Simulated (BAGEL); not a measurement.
# C5H6 (cyclopentadiene): HF/6-31G(d) (density fitting with cc-pvqz-jkfit, spherical functions)

Aim: the vertical singlet–triplet gap of C5H6 (cyclopentadiene) at HF/6-31G* (density fitting with cc-pvqz-jkfit, spherical functions), from 2 runs. 

The calculation is run with BAGEL 1.2.2.

1 further run of the same task is left out (set aside as unsound or not needed).

**Measured values to compare with.**

NIST CCCBDB quotes, for the gas: dipole moment 0.42 D.

The runs below are set against these values where they give the same quantity.

**1. The structure to begin with**

C5H6 has 11 atoms, charge 0, and is taken as a singlet. As SMILES, `C1=CCC=C1`. Geometry: relaxed at PBE0-D4/def2-TZVP.

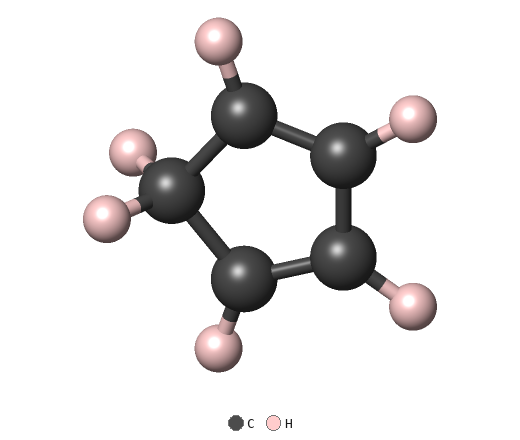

The structure, seen from a chosen angle (carbon dark grey, hydrogen pink).

**2. A single-point energy at HF/6-31G(d) (density fitting with cc-pvqz-jkfit, spherical functions)**

job.json

```json
{ "bagel": [

{
  "title": "molecule",
  "basis": "6-31gs.json",
  "df_basis": "cc-pvqz-jkfit",
  "angstrom": "true",
  "geometry": [
    { "atom": "C", "xyz": [      -1.190900,       0.435600,      -0.253200 ] },
    { "atom": "C", "xyz": [      -0.728000,       0.015400,       0.934400 ] },
    { "atom": "C", "xyz": [       0.696000,      -0.404800,       0.781800 ] },
    { "atom": "C", "xyz": [       0.975900,      -0.162000,      -0.664000 ] },
    { "atom": "C", "xyz": [      -0.129400,       0.325400,      -1.248800 ] },
    { "atom": "H", "xyz": [      -2.189500,       0.800700,      -0.455900 ] },
    { "atom": "H", "xyz": [      -1.275300,      -0.023600,       1.866100 ] },
    { "atom": "H", "xyz": [       0.845500,      -1.456900,       1.058000 ] },
    { "atom": "H", "xyz": [       1.366100,       0.173100,       1.432000 ] },
    { "atom": "H", "xyz": [       1.927600,      -0.357200,      -1.138600 ] },
    { "atom": "H", "xyz": [      -0.232600,       0.597500,      -2.291400 ] }
  ]
},

{
  "title": "hf"
},

{
  "title": "print",
  "file": "orbitals.molden",
  "orbitals": "true"
}

]}
```

The basis set 6-31G* is read from a file made from the Basis Set Exchange's data (not shown).

On the command line:

```bash
BAGEL_NUM_THREADS=1 BAGEL job.json > job.out
```

Log:

```text
* using 1 threads per process

  ===============================================================
  ===============================================================

  *** Geometry ***

  { "atom" : "C", "xyz" : [     -2.250475,      0.823165,     -0.478479 ] },
  { "atom" : "C", "xyz" : [     -1.375721,      0.029102,      1.765760 ] },
  { "atom" : "C", "xyz" : [      1.315249,     -0.764961,      1.477388 ] },
  { "atom" : "C", "xyz" : [      1.844184,     -0.306136,     -1.254778 ] },
  { "atom" : "C", "xyz" : [     -0.244531,      0.614917,     -2.359890 ] },
  { "atom" : "H", "xyz" : [     -4.137555,      1.513104,     -0.861526 ] },
  { "atom" : "H", "xyz" : [     -2.409968,     -0.044598,      3.526418 ] },
  { "atom" : "H", "xyz" : [      1.597763,     -2.753142,      1.999330 ] },
  { "atom" : "H", "xyz" : [      2.581555,      0.327112,      2.706088 ] },
  { "atom" : "H", "xyz" : [      3.642636,     -0.675010,     -2.151642 ] },
  { "atom" : "H", "xyz" : [     -0.439550,      1.129111,     -4.330118 ] },

  Number of auxiliary basis functions:      836

  Since a DF basis is specified, we compute 2- and 3-index integrals:
    o Being stored without compression. Storage requirement is 0.045 GB

  Number of basis functions:       82
  Number of electrons      :       36

    * METHOD: MOLECULE                             0.63

  *** RHF ***

  === Nuclear Repulsion ===
   157.4139123240

      * DIIS with orbital gradients will be used.

  === RHF iteration (6-31gs.json) ===
      0       -192.66002394          0.01573898           0.11
      1       -192.77206205          0.00621121           0.15
      2       -192.78814619          0.00183946           0.12
      3       -192.78993050          0.00023518           0.12
      4       -192.78997752          0.00011121           0.13
      5       -192.78998694          0.00003273           0.12
      6       -192.78998827          0.00000830           0.12
      7       -192.78998834          0.00000245           0.13
      8       -192.78998834          0.00000071           0.11
      9       -192.78998835          0.00000026           0.13
     10       -192.78998835          0.00000008           0.14
     11       -192.78998835          0.00000004           0.13
     12       -192.78998835          0.00000001           0.14
    * SCF iteration converged.

    * Permanent dipole moment:
           (   -0.081484,     0.047528,    -0.092166) a.u.

    * METHOD: HF                                   1.86

    * METHOD: PRINT                                0.01

  ===============================================================
```

It took 3.6 s on 1 thread of Intel Xeon 6975P-C (Granite Rapids), shared host; peak memory 0.17 GiB.

**3. The triplet at the same level**

input.json

```json
{ "bagel" : [

{
  "title" : "molecule",
  "basis" : "6-31gs.json",
  "df_basis" : "cc-pvqz-jkfit",
  "angstrom" : "true",
  "geometry" : [
    { "atom" : "C", "xyz" : [      -1.190900,       0.435600,      -0.253200 ] },
    { "atom" : "C", "xyz" : [      -0.728000,       0.015400,       0.934400 ] },
    { "atom" : "C", "xyz" : [       0.696000,      -0.404800,       0.781800 ] },
    { "atom" : "C", "xyz" : [       0.975900,      -0.162000,      -0.664000 ] },
    { "atom" : "C", "xyz" : [      -0.129400,       0.325400,      -1.248800 ] },
    { "atom" : "H", "xyz" : [      -2.189500,       0.800700,      -0.455900 ] },
    { "atom" : "H", "xyz" : [      -1.275300,      -0.023600,       1.866100 ] },
    { "atom" : "H", "xyz" : [       0.845500,      -1.456900,       1.058000 ] },
    { "atom" : "H", "xyz" : [       1.366100,       0.173100,       1.432000 ] },
    { "atom" : "H", "xyz" : [       1.927600,      -0.357200,      -1.138600 ] },
    { "atom" : "H", "xyz" : [      -0.232600,       0.597500,      -2.291400 ] }
  ]
},

{
  "title" : "uhf",
  "nopen" : 2
},

{
  "title" : "print",
  "file" : "orbitals.molden",
  "orbitals" : "true"
}

]}
```

The basis set 6-31G* is read from a file made from the Basis Set Exchange's data (not shown).

On the command line:

```bash
BAGEL_NUM_THREADS=1 BAGEL input.json > input.out
```

Log:

```text
* using 1 threads per process

  ===============================================================
  ===============================================================

  *** Geometry ***

  { "atom" : "C", "xyz" : [     -2.250475,      0.823165,     -0.478479 ] },
  { "atom" : "C", "xyz" : [     -1.375721,      0.029102,      1.765760 ] },
  { "atom" : "C", "xyz" : [      1.315249,     -0.764961,      1.477388 ] },
  { "atom" : "C", "xyz" : [      1.844184,     -0.306136,     -1.254778 ] },
  { "atom" : "C", "xyz" : [     -0.244531,      0.614917,     -2.359890 ] },
  { "atom" : "H", "xyz" : [     -4.137555,      1.513104,     -0.861526 ] },
  { "atom" : "H", "xyz" : [     -2.409968,     -0.044598,      3.526418 ] },
  { "atom" : "H", "xyz" : [      1.597763,     -2.753142,      1.999330 ] },
  { "atom" : "H", "xyz" : [      2.581555,      0.327112,      2.706088 ] },
  { "atom" : "H", "xyz" : [      3.642636,     -0.675010,     -2.151642 ] },
  { "atom" : "H", "xyz" : [     -0.439550,      1.129111,     -4.330118 ] },

  Number of auxiliary basis functions:      836

  Since a DF basis is specified, we compute 2- and 3-index integrals:
    o Being stored without compression. Storage requirement is 0.045 GB

  Number of basis functions:       82
  Number of electrons      :       36

    * METHOD: MOLECULE                             0.65

  *** Open-shell HF ***

  === Nuclear Repulsion ===
   157.4139123240

      * DIIS with orbital gradients will be used.

  === UHF iteration (6-31gs.json) ===
      0       -192.55700817          0.02902627           0.23
      1       -192.66993422          0.01071831           0.20
      2       -192.68522497          0.00492944           0.20
      3       -192.68849811          0.00115688           0.29
      4       -192.68966026          0.00041718           0.28
      5       -192.69000668          0.00013210           0.23
      6       -192.69003961          0.00003470           0.22
      7       -192.69004405          0.00001130           0.21
      8       -192.69004541          0.00000326           0.31
      9       -192.69004567          0.00000131           0.23
     10       -192.69004575          0.00000066           0.24
     11       -192.69004578          0.00000023           0.23
     12       -192.69004578          0.00000011           0.23
     13       -192.69004578          0.00000005           0.20
     14       -192.69004578          0.00000004           0.24
     15       -192.69004578          0.00000004           0.21
     16       -192.69004578          0.00000004           0.22
     17       -192.69004578          0.00000004           0.23
     18       -192.69004578          0.00000004           0.24
     19       -192.69004578          0.00000004           0.21
     20       -192.69004578          0.00000003           0.23
     21       -192.69004578          0.00000002           0.22
     22       -192.69004578          0.00000001           0.22
    * SCF iteration converged.

    * S^2 (UHF) is 2.0225

    * Permanent dipole moment:
           (    0.001182,    -0.000365,     0.001298) a.u.

    * METHOD: UHF                                  5.55

    * METHOD: PRINT                                0.01

  ===============================================================
```

Run time: 7.2 s. Hardware: 1 thread of Intel Xeon 6975P-C (Granite Rapids), shared host; peak memory 0.17 GiB.

**4. What came out**

At HF/6-31G* (density fitting with cc-pvqz-jkfit, spherical functions):

| quantity | value |
| --- | --- |
| singlet: total energy | -192.78999 Eh |
| singlet: dipole moment | 0.34 D |
| singlet: HOMO energy | -8.20 eV |
| singlet: LUMO energy | 3.79 eV |
| singlet: HOMO–LUMO gap | 11.99 eV |
| triplet: total energy | -192.69005 Eh |
| triplet: dipole moment | 0.00 D |
| triplet: ⟨S²⟩ | 2.022 |
| vertical energy of the triplet above the singlet | 2.720 eV |

At this shape the triplet lies 2.72 eV (63 kcal/mol) above the singlet. At HF/6-31G*: Experiment gives 0.42 D for the dipole moment (NIST CCCBDB), so the computed value is 0.08 D (20 %) too low.
